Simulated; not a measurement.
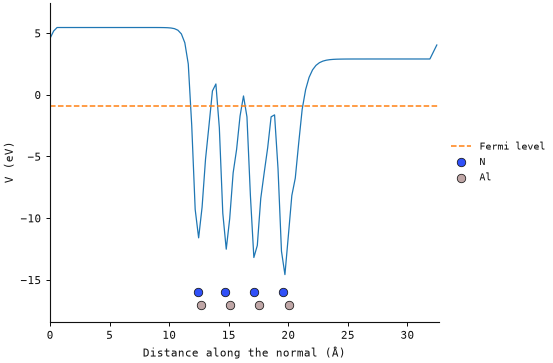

Plane-averaged electrostatic potential energy of an electron across the slab; circles at the bottom mark the heights of the atoms.

Calculation on AlN (slab), 8 atoms in the cell.

Method: DFT PBE, scalar-relativistic, plane waves, PAW, no spin polarisation, 12×12×1 k mesh, 420 eV cutoff.

What is the work function?

The work function is 3.80 eV at the right face and 6.35 eV at the left.

How thick are slab and vacuum?

The outermost atoms are 7.6 Å apart, which leaves 25.0 Å of vacuum in a cell 32.6 Å high.

Do the two faces differ, and what does that say about the slab's dipole?

The vacuum level is 2.55 eV higher at the left than at the right, so the slab carries a dipole along its normal; the ramp in the vacuum, at or near the edge of the plot, is the dipole correction that keeps each side flat.

The atoms aren't at rest in this cell (largest force 0.8 eV/Å), so the relaxed material can differ.

The PBE single point behind this (8 atoms in its input) took 2.6 s on 4 threads of Intel Xeon Platinum 8488C (Sapphire Rapids), with a peak memory of 0.61 GiB. The host was shared, so the time is rough. The program was a development build.
